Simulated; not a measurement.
# ZnS (F-43m): F_S, q = +1

One charge state (+1) of a substitutional impurity in ZnS (F-43m), run in a cell of 54 host atoms with 1 S taken out and 1 F put in.

Calculated with an electronic-structure code; plane-wave PAW DFT, r2SCAN; relaxation and single points of a defect supercell at fixed charge in a uniform background.

### 1. Set-up

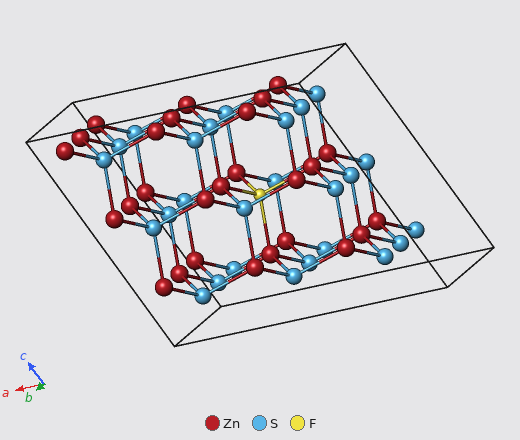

The starting structure, seen from a free direction (zinc red, sulfur blue, fluorine yellow).

The cell holds 54 atoms: 27 Zn, 26 S and 1 F. Its edges and angles: a = 11.435 Å, b = 11.435 Å, c = 11.435 Å, α = 60.0°, β = 60.0°, γ = 60.0°. It derives from ZnS (space group F-43m). Nearest the centre at fractional (0.250, 0.583, 0.583): F10 at 0.00 Å, Zn35 at 2.33 Å, Zn17 at 2.33 Å, Zn29 at 2.33 Å, Zn33 at 2.33 Å, S16 at 3.81 Å, S12 at 3.81 Å, S52 at 3.81 Å. The cell carries charge +1.

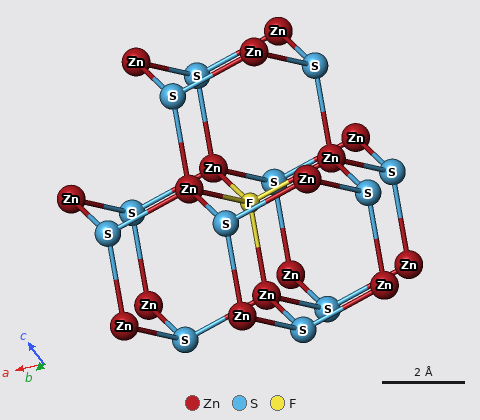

The atoms within 5 Å of the centre.

The host's dielectric constants go in as inputs: 6.09 for the electrons alone, 9.21 with the ions, computed on the host (DFPT, PBEsol, on the r2SCAN cell), and a cell off the functional's own equilibrium shifts the ionic part.

The cell's shortest repeat is 11.4 Å.

### 2. Relaxing the atoms, r2SCAN

Each atom starts 0.05 Å or so off its site in a random direction: a symmetric start keeps its symmetry, and would miss off-centre moves and Jahn–Teller distortions. Forces are taken at one point at (¼, ¼, ¼). The cell holds 1 electron fewer than the neutral one, with a uniform background that keeps it neutral on the whole.

Contents of qp1.relax/input.yaml:

```yaml
crystal:
  lattice:
    - [0.0, 8.08548368, 8.08548368]
    - [8.08548368, 0.0, 8.08548368]
    - [8.08548368, 8.08548368, 0.0]
  atoms:
    - { symbol: Zn, position: [0.0, 0.0, 0.0] }
    - { symbol: S, position: [0.25, 0.25, 0.25] }
    - { symbol: Zn, position: [0.0, 0.0, 0.33333333] }
    - { symbol: S, position: [0.25, 0.25, 0.58333333] }
    - { symbol: Zn, position: [0.0, 0.0, 0.66666667] }
    - { symbol: S, position: [0.25, 0.25, 0.91666667] }
    - { symbol: Zn, position: [0.0, 0.33333333, 0.0] }
    - { symbol: S, position: [0.25, 0.58333333, 0.25] }
    - { symbol: Zn, position: [0.0, 0.33333333, 0.33333333] }
    - { symbol: F, position: [0.25, 0.58333333, 0.58333333] }
    - { symbol: Zn, position: [0.0, 0.33333333, 0.66666667] }
    - { symbol: S, position: [0.25, 0.58333333, 0.91666667] }
    - { symbol: Zn, position: [0.0, 0.66666667, 0.0] }
    - { symbol: S, position: [0.25, 0.91666667, 0.25] }
    - { symbol: Zn, position: [0.0, 0.66666667, 0.33333333] }
    - { symbol: S, position: [0.25, 0.91666667, 0.58333333] }
    - { symbol: Zn, position: [0.0, 0.66666667, 0.66666667] }
    - { symbol: S, position: [0.25, 0.91666667, 0.91666667] }
    - { symbol: Zn, position: [0.33333333, 0.0, 0.0] }
    - { symbol: S, position: [0.58333333, 0.25, 0.25] }
    - { symbol: Zn, position: [0.33333333, 0.0, 0.33333333] }
    - { symbol: S, position: [0.58333333, 0.25, 0.58333333] }
    - { symbol: Zn, position: [0.33333333, 0.0, 0.66666667] }
    - { symbol: S, position: [0.58333333, 0.25, 0.91666667] }
    - { symbol: Zn, position: [0.33333333, 0.33333333, 0.0] }
    - { symbol: S, position: [0.58333333, 0.58333333, 0.25] }
    - { symbol: Zn, position: [0.33333333, 0.33333333, 0.33333333] }
    - { symbol: S, position: [0.58333333, 0.58333333, 0.58333333] }
    - { symbol: Zn, position: [0.33333333, 0.33333333, 0.66666667] }
    - { symbol: S, position: [0.58333333, 0.58333333, 0.91666667] }
    - { symbol: Zn, position: [0.33333333, 0.66666667, 0.0] }
    - { symbol: S, position: [0.58333333, 0.91666667, 0.25] }
    - { symbol: Zn, position: [0.33333333, 0.66666667, 0.33333333] }
    - { symbol: S, position: [0.58333333, 0.91666667, 0.58333333] }
    - { symbol: Zn, position: [0.33333333, 0.66666667, 0.66666667] }
    - { symbol: S, position: [0.58333333, 0.91666667, 0.91666667] }
    - { symbol: Zn, position: [0.66666667, 0.0, 0.0] }
    - { symbol: S, position: [0.91666667, 0.25, 0.25] }
    - { symbol: Zn, position: [0.66666667, 0.0, 0.33333333] }
    - { symbol: S, position: [0.91666667, 0.25, 0.58333333] }
    - { symbol: Zn, position: [0.66666667, 0.0, 0.66666667] }
    - { symbol: S, position: [0.91666667, 0.25, 0.91666667] }
    - { symbol: Zn, position: [0.66666667, 0.33333333, 0.0] }
    - { symbol: S, position: [0.91666667, 0.58333333, 0.25] }
    - { symbol: Zn, position: [0.66666667, 0.33333333, 0.33333333] }
    - { symbol: S, position: [0.91666667, 0.58333333, 0.58333333] }
    - { symbol: Zn, position: [0.66666667, 0.33333333, 0.66666667] }
    - { symbol: S, position: [0.91666667, 0.58333333, 0.91666667] }
    - { symbol: Zn, position: [0.66666667, 0.66666667, 0.0] }
    - { symbol: S, position: [0.91666667, 0.91666667, 0.25] }
    - { symbol: Zn, position: [0.66666667, 0.66666667, 0.33333333] }
    - { symbol: S, position: [0.91666667, 0.91666667, 0.58333333] }
    - { symbol: Zn, position: [0.66666667, 0.66666667, 0.66666667] }
    - { symbol: S, position: [0.91666667, 0.91666667, 0.91666667] }
  host:
    repeats: [3, 3, 3]
    atoms:
      - { symbol: Zn, position: [0.0, 0.0, 0.0] }
      - { symbol: S, position: [0.75, 0.75, 0.75] }
total_charge: 1
basis:
  ecutwfc: 500
  xc_grid: 2
hamiltonian:
  xc: r2scan
  pseudopotentials: { kind: paw, paw: { folder: soft_1 } }
kpoints:
  mp_grid: { grid: [1, 1, 1], shift: [0.25, 0.25, 0.25] }
scf:
  occupations: { method: fixed }
  max_iter: 100
output:
  forces: true
  charged_corrections:
    epsilon: 6.09
    static_epsilon: 9.21
    defect_position: [0.25, 0.583333, 0.583333]
relax:
  f_tol: 0.02
  max_steps: 80
  random_displacement: { amplitude: 0.05, seed: 8416 }
checkpoint:
  write: "../qp1.relax.run"
  compress: false
  write_wavefunctions: true
  write_every: 100000
```

Run with:

```sh
dft run input.yaml --threads 4 --pin off --max-ram 15073MiB --backend cpu --events-out ev --progress --plain --runs-dir out
```

Numbers of over 12 decimals in the logs are rounded to 6 here.

Output:

```text
[... repeated set-up lines and file paths are left out, and long positions are rounded to six places ...]
Engine: dft, x86_64-unknown-linux-gnu
Pseudopotentials: kind: paw
Pseudopotential: Zn, paw, valence charge 12, recommended cutoff 500 eV (meta_gga), soft_1/Zn.paw
Pseudopotential: S, paw, valence charge 6, recommended cutoff 500 eV (meta_gga), soft_1/S.paw
Pseudopotential: F, paw, valence charge 7, recommended cutoff 500 eV (meta_gga), soft_1/F.paw
Functional definition: r2SCAN
  parameter k0 = 0.174
  parameter k1 = 0.065
  parameter a1 = 4.9479
  exchange = r2scan_x(k0 = k0, k1 = k1, a1 = a1)
  correlation = r2scan_c
Crystal: 54 atoms, lattice volume = 1057.178 Å³
Basis set: ecut = 500 eV, 26813 PW (Γ), exchange–correlation on 180×180×180 points (8 copies of the dense FFT grid, shifted against one another)
Bands: 297, of which v1, the nominal top of the filled ones, is band 243 counted from 1 (242 counted from 0)
Symmetry: 1 space group operations
k-points: 1
Non-local potential: Zn, projectors of the file, l = 0: 2, l = 1: 2, l = 2: 3, l = 3: 1
Non-local potential: S, projectors of the file, l = 0: 2, l = 1: 2, l = 2: 1
Non-local potential: F, projectors of the file, l = 0: 2, l = 1: 2, l = 2: 1
PAW form: soft (Blöchl's): semilocal exchange-correlation on the pseudo side does not see the compensation charge
PAW frozen core: Zn, regenerated for the run's functional (the file was generated under x = pbe(κ = 0.804, μ = 0.219515), c = pbe(β = 0.066725))
PAW frozen core: S, regenerated for the run's functional (the file was generated under x = pbe(κ = 0.804, μ = 0.219515), c = pbe(β = 0.066725))
PAW frozen core: F, regenerated for the run's functional (the file was generated under x = pbe(κ = 0.804, μ = 0.219515), c = pbe(β = 0.066725))
PAW one-centre angular grid: Zn, 590 points (default); XC on 160 Gauss nodes
PAW one-centre angular grid: S, 302 points (default); XC on 160 Gauss nodes
PAW one-centre angular grid: F, 302 points (default); XC on 160 Gauss nodes
Initial density: superposition of atomic densities (chi_scale 0.1, normalization cell, long waves kept (reshape's long-wave potential 0.56 eV rms))
Initial wavefunctions: pseudopotential atomic-orbital guess
Functional: x = r2scan, c = r2scan; τ floored in thin density (d = 2e-4 eV/Å³)
SCF iter   1: F=—  HF=-114240.616924 eV  |F-HF|=—  |Δ(HF+E_count)|=         —  Δρ=1.54e-1  dr2=4.32e2  dr2_τ=7.45e0  ethr=3.10e-3  ⟨swp⟩=5.0  Hψ=1096  notcnv=0  defer=45
preconditioner: auto → Resta (q_TF=auto, 2.397 Å⁻¹)  ε∞=5.3  [insulator: Δε(μ)=0.104 eV  Ē_g=12.211 eV  n_scr=258 (ndim 8)  ℏωp=25.2 eV  f_vac=0.001  ε∞_Penn≈5.3]
SCF iter   2: F=—  HF=-114229.170721 eV  |F-HF|=—  |Δ(HF+E_count)|=    1.14e1  Δρ=9.72e-2  dr2=6.04e1  dr2_τ=9.03e0  ethr=3.10e-3  ⟨swp⟩=6.0  Hψ=1400  notcnv=0  defer=51
SCF iter   3: F=—  HF=-114212.341064 eV  |F-HF|=—  |Δ(HF+E_count)|=    1.68e1  Δρ=4.41e-2  dr2=1.58e1  dr2_τ=5.18e-1  ethr=3.10e-3  ⟨swp⟩=4.0  Hψ=828  notcnv=0  defer=52
SCF iter   4: F=—  HF=-114208.988289 eV  |F-HF|=—  |Δ(HF+E_count)|=    3.35e0  Δρ=1.72e-2  dr2=1.61e0  dr2_τ=1.12e-1  ethr=3.10e-3  ⟨swp⟩=4.0  Hψ=965  notcnv=0  defer=52
SCF iter   5: F=—  HF=-114208.747056 eV  |F-HF|=—  |Δ(HF+E_count)|=   2.41e-1  Δρ=5.94e-3  dr2=2.90e-1  dr2_τ=8.20e-3  ethr=3.31e-4  ⟨swp⟩=3.0  Hψ=571  notcnv=0  defer=52
SCF iter   6: F=—  HF=-114208.700137 eV  |F-HF|=—  |Δ(HF+E_count)|=   4.69e-2  Δρ=2.57e-3  dr2=7.89e-2  dr2_τ=1.72e-3  ethr=5.96e-5  ⟨swp⟩=2.0  Hψ=492  notcnv=0  defer=52
SCF iter   7: F=—  HF=-114208.692157 eV  |F-HF|=—  |Δ(HF+E_count)|=   7.98e-3  Δρ=9.14e-4  dr2=5.52e-3  dr2_τ=4.01e-4  ethr=1.62e-5  ⟨swp⟩=3.0  Hψ=574  notcnv=0  defer=52
SCF iter   8: F=—  HF=-114208.692466 eV  |F-HF|=—  |Δ(HF+E_count)|=   3.09e-4  Δρ=4.63e-4  dr2=1.55e-3  dr2_τ=4.72e-5  ethr=1.14e-6  ⟨swp⟩=2.0  Hψ=569  notcnv=0  defer=52
SCF iter   9: F=—  HF=-114208.692186 eV  |F-HF|=—  |Δ(HF+E_count)|=   2.80e-4  Δρ=1.30e-4  dr2=1.72e-4  dr2_τ=2.95e-6  ethr=3.20e-7  ⟨swp⟩=3.0  Hψ=493  notcnv=0  defer=52
SCF iter  10: F=-114208.692250 eV  HF=-114208.692249 eV  |F-HF|=1.27e-6  |Δ(HF+E_count)|=   6.24e-5  Δρ=2.83e-5  dr2=8.02e-6  dr2_τ=2.43e-7  ethr=2.06e-9  ⟨swp⟩=4.0  Hψ=1426  notcnv=0
SCF 1 converged in 10 iterations: F = -114208.692250 eV  dr2 = 8.02e-6
  greatest PAW one-centre occupation: 0.986 electrons in one spin orbital (limit 2), on the Zn atom at site 28 (counted from 0), in its partial waves of l = 2
relax step   1: F+E_penalty+E_count = -114208.69225004 eV  Δ(F+E_penalty+E_count) = +0.000e0 eV  max|allowed force component| = 8.288e-1 eV/Å  Δτ_max = 0.0000 Å  (10 SCF iters, dr2 threshold 1.00e-5 eV, accepted)
[... the SCF cycles and remarks between the steps are left out from here to the last step ...]
relax step   2: F+E_penalty+E_count = -114209.24861063 eV  Δ(F+E_penalty+E_count) = -5.564e-1 eV  max|allowed force component| = 4.052e-1 eV/Å  Δτ_max = 0.0565 Å  (7 SCF iters, dr2 threshold 4.29e-5 eV, accepted)
relax step   3: F+E_penalty+E_count = -114209.42932992 eV  Δ(F+E_penalty+E_count) = -1.807e-1 eV  max|allowed force component| = 1.133e-1 eV/Å  Δτ_max = 0.0434 Å  (7 SCF iters, dr2 threshold 1.03e-5 eV, accepted)
relax step   4: F+E_penalty+E_count = -114209.44442608 eV  Δ(F+E_penalty+E_count) = -1.510e-2 eV  max|allowed force component| = 9.574e-2 eV/Å  Δτ_max = 0.0224 Å  (7 SCF iters, dr2 threshold 1.00e-6 eV, accepted)
relax step   5: F+E_penalty+E_count = -114209.46135776 eV  Δ(F+E_penalty+E_count) = -1.693e-2 eV  max|allowed force component| = 9.011e-2 eV/Å  Δτ_max = 0.0657 Å  (8 SCF iters, dr2 threshold 7.16e-7 eV, accepted)
relax step   6: F+E_penalty+E_count = -114209.48368175 eV  Δ(F+E_penalty+E_count) = -2.232e-2 eV  max|allowed force component| = 1.462e-1 eV/Å  Δτ_max = 0.0736 Å  (7 SCF iters, dr2 threshold 5.80e-6 eV, accepted)
relax step   7: F+E_penalty+E_count = -114209.48154772 eV  Δ(F+E_penalty+E_count) = +2.134e-3 eV  max|allowed force component| = 4.041e-1 eV/Å  Δτ_max = 0.1951 Å  (7 SCF iters, dr2 threshold 1.89e-5 eV, rejected (line search))
relax step   8: F+E_penalty+E_count = -114209.51396805 eV  Δ(F+E_penalty+E_count) = -3.029e-2 eV  max|allowed force component| = 1.129e-1 eV/Å  Δτ_max = 0.0941 Å  (9 SCF iters, accepted)
relax step   9: F+E_penalty+E_count = -114209.54705860 eV  Δ(F+E_penalty+E_count) = -3.309e-2 eV  max|allowed force component| = 7.672e-2 eV/Å  Δτ_max = 0.0978 Å  (7 SCF iters, dr2 threshold 7.60e-6 eV, accepted)
relax step  10: F+E_penalty+E_count = -114209.57080714 eV  Δ(F+E_penalty+E_count) = -2.375e-2 eV  max|allowed force component| = 6.756e-2 eV/Å  Δτ_max = 0.1500 Å  (8 SCF iters, dr2 threshold 2.72e-6 eV, accepted)
relax step  11: F+E_penalty+E_count = -114209.56698255 eV  Δ(F+E_penalty+E_count) = +3.825e-3 eV  max|allowed force component| = 1.212e-1 eV/Å  Δτ_max = 0.1005 Å  (8 SCF iters, dr2 threshold 2.11e-6 eV, rejected (line search))
relax step  12: F+E_penalty+E_count = -114209.57503462 eV  Δ(F+E_penalty+E_count) = -4.227e-3 eV  max|allowed force component| = 2.057e-2 eV/Å  Δτ_max = 0.0503 Å  (9 SCF iters, accepted)
relax step  13: F+E_penalty+E_count = -114209.57453239 eV  Δ(F+E_penalty+E_count) = +5.022e-4 eV  max|allowed force component| = 2.829e-2 eV/Å  Δτ_max = 0.0320 Å  (8 SCF iters, rejected (line search))
relax step  14: F+E_penalty+E_count = -114209.57571587 eV  Δ(F+E_penalty+E_count) = -6.813e-4 eV  max|allowed force component| = 8.237e-3 eV/Å  Δτ_max = 0.0156 Å  (7 SCF iters, accepted)
SCF iter   1: F=—  HF=-114209.566514 eV  |F-HF|=—  |Δ(HF+E_count)|=         —  Δρ=1.14e-3  dr2=7.94e-3  dr2_τ=2.77e-2  ethr=1.53e-5  ⟨swp⟩=6.0  Hψ=676  notcnv=0  defer=52
SCF iter   2: F=—  HF=-114209.575634 eV  |F-HF|=—  |Δ(HF+E_count)|=   9.12e-3  Δρ=4.71e-4  dr2=1.75e-3  dr2_τ=6.41e-5  ethr=1.63e-6  ⟨swp⟩=3.0  Hψ=571  notcnv=0  defer=52
SCF iter   3: F=—  HF=-114209.575200 eV  |F-HF|=—  |Δ(HF+E_count)|=   4.34e-4  Δρ=1.22e-4  dr2=1.74e-4  dr2_τ=7.76e-6  ethr=3.61e-7  ⟨swp⟩=2.0  Hψ=492  notcnv=0  defer=52
SCF iter   4: F=—  HF=-114209.575172 eV  |F-HF|=—  |Δ(HF+E_count)|=   2.80e-5  Δρ=7.50e-5  dr2=4.81e-5  dr2_τ=2.63e-6  ethr=3.58e-8  ⟨swp⟩=2.0  Hψ=476  notcnv=0  defer=50
SCF iter   5: F=—  HF=-114209.575820 eV  |F-HF|=—  |Δ(HF+E_count)|=   6.48e-4  Δρ=2.25e-5  dr2=7.18e-6  dr2_τ=2.31e-7  ethr=9.90e-9  ⟨swp⟩=2.0  Hψ=476  notcnv=0  defer=50
SCF iter   6: F=—  HF=-114209.575821 eV  |F-HF|=—  |Δ(HF+E_count)|=   1.04e-6  Δρ=1.64e-5  dr2=1.90e-6  dr2_τ=6.99e-8  ethr=1.48e-9  ⟨swp⟩=2.0  Hψ=490  notcnv=0  defer=50
SCF iter   7: F=—  HF=-114209.575820 eV  |F-HF|=—  |Δ(HF+E_count)|=   3.74e-7  Δρ=5.27e-6  dr2=1.63e-7  dr2_τ=1.59e-8  ethr=3.92e-10  ⟨swp⟩=2.0  Hψ=490  notcnv=0  defer=50
SCF iter   8: F=-114209.575821 eV  HF=-114209.575821 eV  |F-HF|=5.85e-9  |Δ(HF+E_count)|=   7.59e-8  Δρ=1.10e-6  dr2=9.91e-9  dr2_τ=6.47e-10  ethr=2.06e-11  ⟨swp⟩=5.0  Hψ=1033  notcnv=0
SCF 15 converged in 8 iterations: F = -114209.575821 eV  dr2 = 9.91e-9
relax step  15: F+E_penalty+E_count = -114209.57582058 eV  Δ(F+E_penalty+E_count) = -1.047e-4 eV  max|allowed force component| = 8.469e-3 eV/Å  Δτ_max = 0.0220 Å  (8 SCF iters, accepted)
NSCF: frozen V_eff on 1 k-points
the band table was solved once a step of the walk had ended and its energy, with any forces and stress, was formed, with the checks that follow a solve (1305 applications of the Hamiltonian). They found nothing against the state; [...]
iter 1 solved again at ethr=2.04e-12 eV; its pass at ethr=3.10e-3 eV (dr2=9.92e-9 eV) is discarded
SCF iter   1: F=—  HF=-114209.575821 eV  |F-HF|=—  |Δ(HF+E_count)|=         —  Δρ=1.10e-6  dr2=9.92e-9  dr2_τ=6.47e-10  ethr=2.04e-12  ⟨swp⟩=2.0  Hψ=1069  notcnv=0
SCF iter   2: F=-114209.575821 eV  HF=-114209.575821 eV  |F-HF|=2.74e-9  |Δ(HF+E_count)|=   4.60e-9  Δρ=6.56e-7  dr2=4.35e-9  dr2_τ=2.06e-10  ethr=2.04e-12  ⟨swp⟩=3.0  Hψ=720  notcnv=0
SCF 16 converged in 2 iterations: F = -114209.575821 eV  dr2 = 4.35e-9
NSCF: frozen V_eff on 1 k-points
the band table was solved once a step of the walk had ended and its energy, with any forces and stress, was formed, with the checks that follow a solve (903 applications of the Hamiltonian). They found nothing against the state; [...]
SCF converged after 2 iterations
Free energy (F): -114209.575821 eV
Harris-Foulkes:  -114209.575821 eV  (|F-HF|=2.74e-9)
Internal energy: -114209.575821 eV  (E = F + TS)
E sigma→0 (E₀):  -114209.575821 eV
Fermi energy:    5.390551 eV
--- Per-component energies (eV) ---
  E_band       = -130.208912
  E_kinetic    = 6886.364137
  E_local      = -62070.931295  (includes V_loc(G=0)·N_el)
  E_nonlocal   = 23293.678042
  E_hartree    = 23747.905044
  E_xc         = -4138.890609
  E_vxc        = -3801.577186  (∫ρ·V_xc dr)
  E_paw        = -67991.809063  (= ΣΔE_a)
  E_vpaw       = -12120.862278  (= ΣTr[D̂ρ^β])
  E_aug_tail   = 0.002170  (compensation charges beyond the density's cutoff)
  E_vtau       = 187.307902  (kinetic-family band-sum trace: ∫τ·v_τ [+ j·A + Jᵃ·Aᵃ] dr)
  E_ewald      = -33928.078265
  E_core_change = -7.815982  (= ΣΔE_core)
  E_smearing   = -0.000000  (= −TS)
  E_closure    = -0.000000  (closes the sum)
  E_deformation_potential = 11.781832  (in the stress; not in F)
  Σ components = -114209.575821   (vs F -114209.575821, Δ=0.00e0)
--- Forces (eV/Å), atoms counted from 1 ---
  atom   1  Zn    -0.00035474    -0.00065013    -0.00051584
  atom   2  S      0.00007805    -0.00288119     0.00244133
  [... 7 atoms left out ...]
  atom  10  F      0.00728602    -0.00321013     0.00529984
  [... 1 atom left out ...]
  atom  12  S      0.00163136     0.00107569    -0.00156303
  [... 3 atoms left out ...]
  atom  16  S     -0.00305665     0.00337688    -0.00307862
  atom  17  Zn    -0.00345112     0.00275380     0.00288798
  [... 10 atoms left out ...]
  atom  28  S      0.00528394     0.00013520    -0.00092338
  atom  29  Zn    -0.00482842     0.00039846    -0.00144397
  [... 3 atoms left out ...]
  atom  33  Zn     0.00213117     0.00474992    -0.00187195
  [... 1 atom left out ...]
  atom  35  Zn    -0.00371821    -0.00272065    -0.00109460
  [... 12 atoms left out ...]
  atom  48  S     -0.00000175    -0.00313337     0.00214663
  [... 3 atoms left out ...]
  atom  52  S     -0.00092195     0.00535208    -0.00292548
  [... 2 atoms left out ...]
  max |Σ_I F_I| component: 1.55e-3 eV/Å
--- Charged-cell corrections in eV (Makov–Payne, q = +1.000 e, ε = 9.210) ---
  F (periodic)     = -114209.575821  (uncorrected; the corrections below are reported, never added to it)
  E_corr1          = +0.221642  (monopole, q²α_M/2εL)
  F Makov-Payne    = -114209.354178  (F + E_corr1; no measured alignment; for a localised charge, not one spread in a band: unchecked)
  no potential alignment in this run, which stands beside a crystal: run the host's input off dft write-host-input, and read the two finished runs by dft place-levels (neither reads a slab, a wire or a sheet, whose cell leaves a vacuum)
--- Band table (eV) ---
  k-point 0: bands = ["-18.5467", "-8.1717", "-7.8012", "-7.6724", [... 289 left out ...] "12.6050", "12.8082", "12.8240", "12.8672"]
--- Relaxed structure (15 steps of the walk, 12 accepted, 0 SCFs on fresh bases) ---
  F+E_penalty+E_count = -114209.57582058 eV   max|allowed force component| = 8.469e-3 eV/Å
  atoms:
    - { symbol: Zn, position: [0.000290, 0.000259, -0.001037] }
    - { symbol: S, position: [0.251601, 0.247794, 0.253293] }
    [... 7 atoms left out ...]
    - { symbol: F, position: [0.280310, 0.554380, 0.612412] }
    [... 1 atom left out ...]
    - { symbol: S, position: [0.249931, 0.580706, 0.917097] }
    [... 3 atoms left out ...]
    - { symbol: S, position: [0.252359, 0.908732, 0.584957] }
    - { symbol: Zn, position: [-0.045176, 0.681474, 0.681707] }
    [... 10 atoms left out ...]
    - { symbol: S, position: [0.584655, 0.580666, 0.582436] }
    - { symbol: Zn, position: [0.336360, 0.337983, 0.668835] }
    [... 3 atoms left out ...]
    - { symbol: Zn, position: [0.349036, 0.681368, 0.287725] }
    [... 1 atom left out ...]
    - { symbol: Zn, position: [0.336521, 0.657209, 0.668982] }
    [... 12 atoms left out ...]
    - { symbol: S, position: [0.917927, 0.581960, 0.919176] }
    [... 3 atoms left out ...]
    - { symbol: S, position: [0.916882, 0.919370, 0.582263] }
    [... 2 atoms left out ...]
```

Run time: 7 min. Hardware: 4 threads of Intel Xeon Platinum 8375C at 2.90GHz (Ice Lake), shared host; peak memory 2.9 GiB.

(Part 1 of 2 ends here.)

[Logs are printed without paths, hosts, clocks, repeated set-up lines and the standing remarks that a program may print on its own settings, such as how far it seeks lower states.]

[Hosts, paths, dates, database ids (printed as entryN), source tags and the programs' standing remarks are cut or masked in the printed files.]

[A defect's name tells the site on which it was built; relaxed atoms can leave that site.]

[For some hosts the program warned that the k-mesh of the response run may be too coarse for force constants and the static dielectric constant; such warnings are not shown here.]
